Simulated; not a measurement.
# Si2N2O (Sinoite): band gap by G0W0 on HSE06, part 2 of 2

Wanted: the gap of Si2N2O (Sinoite) with a many-body correction, and the time that it takes.

HSE06, then G0W0 on it, plane waves, PAW. Known limits of the many-body steps: finite bands, screening cutoff and k mesh; no spin-orbit coupling in G0W0.

So far. Step 2 (The starting point: HSE06): Over mesh and listed points the gap is 6.623 eV, direct, at k = Γ.

In doubt: masses and optical values from hybrid runs of this build are listed as unsure (step 3), which bears on the screening that GW takes from such a start.

### Step 3. The quasiparticle correction

G0W0 replaces the xc potential by a self-energy built once from the orbitals of the start. Levels are corrected in the window of bands that the input names, at points of the mesh.

This step: G0W0 on HSE06, plane waves, PAW; PAW set soft_1.

input.yaml

```yaml
crystal:
  lattice:
    - [4.4345, -2.7465, 0.0]
    - [4.4345, 2.7465, 0.0]
    - [0.0, 0.0, 4.849]
  atoms:
    - { symbol: Si, position: [0.0268637667, 0.3273850703, 0.2756089553] }
    - { symbol: Si, position: [0.9731362333, 0.6726149297, 0.7756089553] }
    - { symbol: Si, position: [0.6726149297, 0.9731362333, 0.2756089553] }
    - { symbol: Si, position: [0.3273850703, 0.0268637667, 0.7756089553] }
    - { symbol: "N", position: [0.0959594669, 0.3430010005, 0.6197741386] }
    - { symbol: "N", position: [0.9040405331, 0.6569989995, 0.1197741386] }
    - { symbol: "N", position: [0.6569989995, 0.9040405331, 0.6197741386] }
    - { symbol: "N", position: [0.3430010005, 0.0959594669, 0.1197741386] }
    - { symbol: O, position: [0.7922063002, 0.2077936998, 0.2252338121] }
    - { symbol: O, position: [0.2077936998, 0.7922063002, 0.7252338121] }
kpoints:
  mp_grid: { grid: [4, 4, 4] }
hamiltonian:
  xc: hse06
  pseudopotentials: { kind: paw, paw: { folder: soft_1 } }
scf:
  occupations: { method: fixed }
gw:
  n_empty_bands: 301
  ecut_chi: 108
  qp_bands: [v3, c3]
  qp_kpoints: band_edges
  screening: { model: contour_deformation }
```

Run with:

```bash
dft run input.yaml --threads 3 --pin off --max-ram 92160MiB --backend cuda --events-out ev --progress --plain --runs-dir out --devices 1 --max-vram 13GiB
```

Numbers of over 12 decimals in the logs are rounded to 6 here.

Log:

```text
GPUs: using 1 of 1 available (devices: 1).
[...]
GPU FFT provider: cuFFT
GPU libraries: cuBLAS 13.8.2, cuFFT 12.4.0, cuSOLVER 12.3.4
Crystal: 10 atoms, lattice volume = 118.115 Å³
Basis set: ecut = 420 eV, 2291 PW (Γ)
Bands: 34, of which v1, the nominal top of the filled ones, is band 24 counted from 1 (23 counted from 0)
Symmetry: 4 space group operations
[...]
k-points: 21 of 64 (time reversal used)
[...]
GPU buffer pool allocated for 46656 grid points (all kernels)
[...]
SCF iter   1: F=—  HF=-5233.923059 eV  |F-HF|=—  |Δ(HF+E_count)|=         —  Δρ=1.49e-1  dr2=2.82e1  ethr=1.00e-1  ⟨swp⟩=5.1  Hψ=2672  notcnv=0
[...]
SCF iter   6: F=-5225.241911 eV  HF=-5225.242713 eV  |F-HF|=8.02e-4  |Δ(HF+E_count)|=   9.00e-4  Δρ=1.34e-3  dr2=1.29e-3  ethr=7.42e-6  ⟨swp⟩=4.0  Hψ=2407  notcnv=0
SCF 1 stopped early in 6 iterations: F = -5225.241911 eV  dr2 = 1.29e-3
[...]
GPU FFT provider: cuFFT
GPU libraries: cuBLAS 13.8.2, cuFFT 12.4.0, cuSOLVER 12.3.4
[...]
GPU buffer pool allocated for 46656 grid points (all kernels)
[...]
Frozen-core exchange: fock
SCF iter   1: F=—  HF=-5227.294924 eV  |F-HF|=—  |Δ(HF+E_count)|=         —  Δρ=7.34e-3  dr2=3.46e-2  ethr=2.70e-5  ⟨swp⟩=7.9  Hψ=3492  notcnv=0
[...]
SCF iter   6: F=-5227.297043 eV  HF=-5227.297043 eV  |F-HF|=1.83e-7  |Δ(HF+E_count)|=   2.77e-5  Δρ=2.02e-5  dr2=3.11e-6  ethr=8.63e-8  ⟨swp⟩=3.1  Hψ=2173  notcnv=0
SCF 2 stopped early in 6 iterations: F = -5227.297043 eV  dr2 = 3.11e-6
[...]
hybrid outer 1: dexx = +1.725e-2 eV, tail = 2.06e-5 eV
GPU FFT provider: cuFFT
GPU libraries: cuBLAS 13.8.2, cuFFT 12.4.0, cuSOLVER 12.3.4
GPU buffer pool allocated for 46656 grid points (all kernels)
[...]
Frozen-core exchange: fock
SCF iter   1: F=—  HF=-5227.296995 eV  |F-HF|=—  |Δ(HF+E_count)|=         —  Δρ=2.46e-5  dr2=1.80e-7  ethr=2.14e-7  ⟨swp⟩=4.3  Hψ=1790  notcnv=0
[...]
SCF iter   2: F=-5227.296996 eV  HF=-5227.296996 eV  |F-HF|=4.50e-9  |Δ(HF+E_count)|=   3.67e-7  Δρ=9.71e-6  dr2=6.86e-8  ethr=3.34e-10  ⟨swp⟩=6.6  Hψ=3083  notcnv=0  defer=18
SCF 3 converged in 2 iterations: F = -5227.296996 eV  dr2 = 6.86e-8
[...]
NSCF: frozen V_eff on 21 k-points
Exchange-term sweep: 0 of 21 (spin, k) points
Exchange-term sweep: 2 of 21 (spin, k) points
Exchange-term sweep: 3 of 21 (spin, k) points
Exchange-term sweep: 4 of 21 (spin, k) points
Exchange-term sweep: 5 of 21 (spin, k) points
Exchange-term sweep: 6 of 21 (spin, k) points
Exchange-term sweep: 7 of 21 (spin, k) points
Exchange-term sweep: 8 of 21 (spin, k) points
Exchange-term sweep: 9 of 21 (spin, k) points
Exchange-term sweep: 10 of 21 (spin, k) points
Exchange-term sweep: 11 of 21 (spin, k) points
Exchange-term sweep: 12 of 21 (spin, k) points
Exchange-term sweep: 13 of 21 (spin, k) points
Exchange-term sweep: 14 of 21 (spin, k) points
Exchange-term sweep: 15 of 21 (spin, k) points
Exchange-term sweep: 16 of 21 (spin, k) points
Exchange-term sweep: 17 of 21 (spin, k) points
Exchange-term sweep: 18 of 21 (spin, k) points
Exchange-term sweep: 19 of 21 (spin, k) points
Exchange-term sweep: 20 of 21 (spin, k) points
Exchange-term sweep: 21 of 21 (spin, k) points
G₀W₀ screening: q 1/21
[... further progress lines ...]
[...]
Free energy (F): -5227.296996 eV
Frozen-core exchange: fock
[...]
Internal energy: -5227.296996 eV  (E = F + TS)
E sigma→0 (E₀):  -5227.296996 eV
Fermi energy:    4.501034 eV
[...]
--- Band table (eV; the first three rows and the last of 21) ---
  k-point 0: bands = [... 20 lower, 2.6638, 3.3347, 3.6463, 4.5010, 11.1242, 12.6349, 12.6909, 13.5136, ... 2 higher]
  k-point 1: bands = [... 20 lower, 2.5600, 3.2148, 3.8585, 4.4249, 11.8443, 12.6376, 13.1074, 13.2220, ... 2 higher]
  k-point 2: bands = [... 20 lower, 2.9350, 2.9350, 4.2444, 4.2444, 11.9883, 11.9883, 12.6543, 12.6543, ... 2 higher]
  k-point 20: bands = [... 20 lower, 2.7220, 2.7220, 3.8300, 3.8300, 12.2268, 12.2268, 13.2337, 13.2337, ... 2 higher]
  guard bands above this table: 4 of the run's 34 bands. The solve was not asked for them (output.publish_guard_bands: true or output.eigenvalues: true publishes all)
--- G₀W₀: contour deformation, 5 samples at zero and on the imaginary axis and 2 off it, 64 q-points, 301 empty bands' worth ---
  eigenvalues of the whole cell's RPA ε∞ on this k-mesh (on a slab, of 1 + 4πα/V) = 2.6108, 2.8119, 2.9113; static W/v taken at q = 0 is 0.360172
  bands read: the sum over 325 bands ends inside a degenerate multiplet in 7 slots, whose members it reads at an even weight; the widest, k=2: bands 325 to 326 (counted from 1) at 1/2 each
  gw.qp_kpoints: band_edges: 17 of 21 stored k-points solved, in 1 pass; an edge of the gap read off the rows below is read off those points alone
    valence top: of the k-points left out ik 7 came nearest to being solved in a further pass, in band 24 (counted from 1, as in the quasiparticle table): it holds the edge there only if its correction is more favourable than any solved in that band by at least 0.571 eV; those differ by 0.071 eV
    conduction bottom: of the k-points left out ik 13 came nearest to being solved in a further pass, in band 25 (counted from 1, as in the quasiparticle table): it holds the edge there only if its correction is more favourable than any solved in that band by at least 1.441 eV; those differ by 0.355 eV
    ik  band        ε_KS         Σx   Σc(E_QP)       V_xc       Z   E_QP_lin       E_QP  E_QP is
     0    22      3.3347   -21.3167     3.0619   -17.7236  0.8221     2.8017     2.8035  root
     0    23      3.6463   -21.6493     3.0080   -18.1373  0.8244     3.1407     3.1423  root
     0    24      4.5010   -22.3283     3.0227   -18.8857  0.8253     4.0801     4.0811  root
     0    25     11.1242    -7.0384    -3.5005   -11.1004  0.8681    11.6871    11.6857  root
     0    26     12.6349    -5.7731    -3.8839   -10.3845  0.8635    13.3650    13.3623  root
     0    27     12.6909    -8.8181    -4.0065   -13.8159  0.8537    13.6872    13.6822  root
     1    22      3.2148   -21.4197     3.0768   -17.8129  0.8225     2.6830     2.6848  root
     1    23      3.8585   -22.0312     3.0497   -18.5060  0.8242     3.3817     3.3831  root
     1    24      4.4249   -22.5827     3.0902   -19.0752  0.8244     4.0066     4.0076  root
     1    25     11.8443    -7.0560    -3.5138   -11.1638  0.8663    12.4399    12.4382  root
     1    26     12.6376    -8.1223    -3.9461   -12.9849  0.8565    13.5584    13.5541  root
     1    27     13.1074    -7.9054    -4.1406   -12.9848  0.8533    14.0509    14.0462  root
     2    22      2.9350   -21.6177     3.1181   -17.9675  0.8227     2.4010     2.4028  root
     2    23      4.2444   -22.6097     3.1052   -19.0791  0.8240     3.8180     3.8190  root
     2    24      4.2444   -22.6097     3.1052   -19.0791  0.8240     3.8180     3.8190  root
     2    25     11.9883    -7.7065    -4.0316   -12.6250  0.8588    12.8790    12.8752  root
     2    26     11.9883    -7.7065    -4.0316   -12.6250  0.8588    12.8790    12.8752  root
     2    27     12.6543    -8.1983    -3.9738   -13.0887  0.8569    13.5751    13.5708  root
     3    22      3.3435   -21.5284     3.0764   -17.9293  0.8221     2.8190     2.8208  root
     3    23      3.5554   -22.1191     3.1537   -18.4650  0.8231     3.0535     3.0551  root
     3    24      4.3085   -22.2414     3.0337   -18.7718  0.8251     3.8714     3.8725  root
     3    25     11.8956    -6.9944    -3.5120   -11.1000  0.8658    12.4909    12.4893  root
     3    26     12.5832    -6.5050    -3.9495   -11.2448  0.8615    13.3766    13.3735  root
     3    27     13.1347    -7.4340    -3.9588   -12.2816  0.8560    14.0277    14.0235  root
     4    22      3.2301   -21.4049     3.0737   -17.7988  0.8222     2.6959     2.6977  root
     4    23      3.6961   -22.4297     3.1742   -18.7793  0.8233     3.2184     3.2198  root
     4    24      4.2210   -22.4374     3.0925   -18.9088  0.8243     3.7838     3.7849  root
     4    25     12.3906    -6.7867    -3.5776   -10.9974  0.8651    13.0256    13.0237  root
     4    26     12.6045    -7.5368    -3.9730   -12.3639  0.8584    13.4623    13.4586  root
     4    27     12.6640    -7.4740    -3.9885   -12.3287  0.8575    13.5341    13.5303  root
     5    22      2.8989   -21.5660     3.1344   -17.8892  0.8220     2.3545     2.3565  root
     5    23      4.0034   -22.6307     3.1590   -19.0281  0.8235     3.5587     3.5599  root
     5    24      4.0034   -22.6307     3.1590   -19.0281  0.8235     3.5587     3.5599  root
     5    25     12.3908    -7.6973    -4.0581   -12.6485  0.8575    13.2879    13.2839  root
     5    26     12.3908    -7.6973    -4.0581   -12.6485  0.8575    13.2879    13.2839  root
     5    27     12.7527    -6.9325    -3.8666   -11.5929  0.8615    13.5496    13.5465  root
     6    22      3.0716   -22.3083     3.2274   -18.5738  0.8219     2.5628     2.5645  root
     6    23      3.7239   -21.9265     3.0990   -18.3307  0.8235     3.2255     3.2270  root
     6    24      4.0161   -22.2423     3.0994   -18.6863  0.8237     3.5583     3.5595  root
     6    25     12.9885    -6.4800    -3.8813   -11.1306  0.8604    13.7608    13.7577  root
[...]
19    22      3.2836   -22.3097     3.2479   -18.5447  0.8219     2.7647     2.7665  root
    19    23      3.9303   -21.7753     2.9571   -18.3606  0.8249     3.4714     3.4726  root
    19    24      3.9738   -21.5084     2.9434   -18.0945  0.8239     3.5019     3.5033  root
    19    25     12.8478    -6.3655    -3.8300   -10.9279  0.8615    13.5828    13.5800  root
    19    26     12.8712    -7.9070    -4.1375   -12.9687  0.8559    13.7998    13.7954  root
    19    27     13.0627    -6.7315    -4.0366   -11.5632  0.8587    13.8611    13.8578  root
    20    22      2.7220   -22.9720     3.4613   -18.9818  0.8188     2.1912     2.1931  root
    20    23      3.8300   -21.5171     2.9633   -18.0731  0.8240     3.3479     3.3493  root
    20    24      3.8300   -21.5171     2.9633   -18.0731  0.8240     3.3479     3.3493  root
    20    25     12.2268    -7.8410    -3.9597   -12.7050  0.8582    13.1352    13.1312  root
    20    26     12.2268    -7.8410    -3.9597   -12.7050  0.8582    13.1352    13.1312  root
    20    27     13.2337    -7.1721    -4.0941   -12.1315  0.8569    14.1030    14.0991  root
```

Run time: 94 s. Hardware: 1 × NVIDIA H100 80GB HBM3 (shared by 6 runs) with 3 threads of AMD EPYC 7R13 (Zen 3), shared host; peak memory 2 GiB.

Numbers from this step:

```yaml
bands_summed: 325
rpa_eps_infinity_on_this_mesh_eigenvalues: 2.611, 2.812, 2.911
plane_waves_in_the_screening_matrix: 291
q_points_in_the_mesh: 64
g0w0_gap_over_the_corrected_points: 7.605 eV
k_of_the_valence_top: 0, 0, 0
k_of_the_conduction_bottom: 0, 0, 0
starting_gap_on_the_mesh: 6.623 eV
z_at_the_valence_top: 0.8253
z_at_the_conduction_bottom: 0.8681
least_direct_g0w0_gap_over_the_corrected_points: 7.605 eV
```

Over 17 of 21 irreducible mesh points the G0W0 gap is 7.605 eV, direct, at k = Γ. The HSE06 gap of this run on the mesh is 6.623 eV. The two states that bound the G0W0 gap lie that far apart at the start, so the correction of the gap is 7.605 − 6.623 = +0.982 eV.

Labels follow the order of the start: v1 is the top filled band, c1 the lowest empty one; levels that stay degenerate share a row, the window can cut a multiplet, doubted levels are not marked in this list, bands outside the window were not corrected, and the list may be a part of the corrected levels. The levels before and after the correction (eV, zero at the valence-band top of each column):

|  | conduction bottom | valence top |
| --- | --- | --- |
| HSE06 | 6.62 | 0.00 |
| G0W0 | 7.60 | 0.00 |

|  | level | occupation | energy (eV) |
| --- | --- | --- | --- |
| HSE06 | Γ v3 | 2 | -1.166 |
| HSE06 | Γ v2 | 2 | -0.855 |
| HSE06 | Γ v1 | 2 | 0.000 |
| HSE06 | Γ c1 | 0 | 6.623 |
| HSE06 | Γ c2 | 0 | 8.134 |
| HSE06 | Γ c3 | 0 | 8.190 |
| G0W0 | Γ v3 | 2 | -1.278 |
| G0W0 | Γ v2 | 2 | -0.939 |
| G0W0 | Γ v1 | 2 | 0.000 |
| G0W0 | Γ c1 | 0 | 7.605 |
| G0W0 | Γ c2 | 0 | 9.281 |
| G0W0 | Γ c3 | 0 | 9.601 |

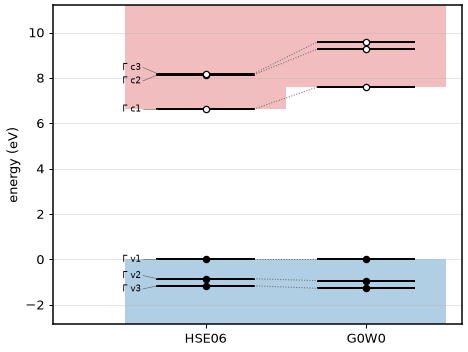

Levels before and after the correction. Shaded: valence and conduction bands. Filled marks are occupied levels, open marks empty ones.

The parts of the quasiparticle energy for the two states that bound the G0W0 gap, in eV on the run's own scale (QP = start + Σx + Σc − Vxc, with Σc at the quasiparticle energy):

```csv
edge,k,band,start,Σx,Σc,Vxc,Z,QP
valence top,Γ,24,4.501,−22.328,3.023,−18.886,0.825,4.081
conduction bottom,Γ,25,11.124,−7.038,−3.501,−11.100,0.868,11.686
```

For a hybrid start, Vxc holds its share of exact exchange.

### Step 4. Side by side

Each gap is the least one over the points named; times are wall times on shared hosts, not benchmarks. A G0W0 time includes the run's own self-consistent start. Runs with listed points see these and the mesh alone, so an edge that moves elsewhere is missed.

| level | mesh | files, cutoff | bands summed, screening | points | gap (eV) | valence top | conduction bottom | least direct gap (eV) | time |
| --- | --- | --- | --- | --- | --- | --- | --- | --- | --- |
| HSE06 | 4×4×4 | soft_1 PAW, 420 eV | - | mesh and listed points | 6.623 | Γ | Γ | 6.623 | 34 s |
| G0W0@HSE06 | 4×4×4 | soft_1 PAW, 420 eV | 325, 108 eV | 17 of 21 irreducible mesh points | 7.605 | Γ | Γ | 7.605 | 94 s |

### Step 5. Summary of results

```json
{
  "HSE06 gap over mesh and listed points": "6.623 eV, direct, at k = Γ",
  "G0W0@HSE06 gap over 17 of 21 irreducible mesh points": "7.605 eV, direct, at k = Γ",
  "GW settings": "4×4×4 mesh, 301 empty bands, screening to 108 eV, PAW set soft_1 files",
  "known limits": "finite bands, screening cutoff and k mesh; no spin-orbit coupling in G0W0"
}
```

Over 17 of 21 irreducible mesh points the G0W0 gap is 7.605 eV, direct, at k = Γ. The HSE06 gap of this run on the mesh is 6.623 eV. The two states that bound the G0W0 gap lie that far apart at the start, so the correction of the gap is 7.605 − 6.623 = +0.982 eV. The valence state moves by 4.081 − 4.501 = −0.420 eV and the conduction state by 11.686 − 11.124 = +0.562 eV, on the run's own scale; how far single levels stand from their limit in bands is not shown. Both edges that HSE06 shows over mesh and listed points lie at k points where levels were corrected. Levels at other points were not corrected, so a lower G0W0 gap elsewhere in the zone is not ruled out. No second run with other bands and screening cutoff is shown, so the distance to the basis limit is not known. On another start, G0W0@LDA runs of this series (4×4×4 mesh, soft_1 PAW; not shown as steps) give 6.601 eV with 130 bands and 54 eV, 6.892 eV with 325 bands and 108 eV and 7.050 eV with 671 bands and 180 eV. G0W0 on other starts in this series, not shown as steps and not all at these settings: 6.892 eV on LDA (4×4×4, soft_1 PAW, 325 bands, 108 eV) and 7.805 eV on PBE0 (4×4×4, soft_1 PAW, 325 bands, 108 eV). The G0W0 runs are scalar-relativistic. No pair of G0W0 runs that differ in the mesh alone is shown (4×4×4 is a supercell whose nearest images lie 19 Å apart), so the error from the mesh is not known here. G0W0 is shown with one set of atomic data (soft_1 PAW), so the error from the files is not known here.

[Paths, hosts, dates, memory and timing lines, banners, echoed tables and standing remarks are left out of the program output.]

[Logs are printed without paths, hosts, clocks, repeated set-up lines and the standing remarks that a program may print on its own settings, such as how far it seeks lower states.]

[Runs of the session that timed out or met a known fault of the program may be left out.]

[Cells called generated may have been cut or substituted from an entry of the Crystallography Open Database or the Materials Project.]

[Hosts, paths, dates, database ids (printed as entryN), source tags and the programs' standing remarks are cut or masked in the printed files.]

[Where an RPA ε∞ is given, it is that of the G0W0 mesh and is not shown converged in it. Names of k-points follow the symmetry that the program found, which can be lower than the space group named. Band edges on a path are those of the sampled points; other points can move an edge, and change direct to indirect where valleys lie close.]

[Hybrid gaps are those of their k-mesh and are not shown converged in it.]
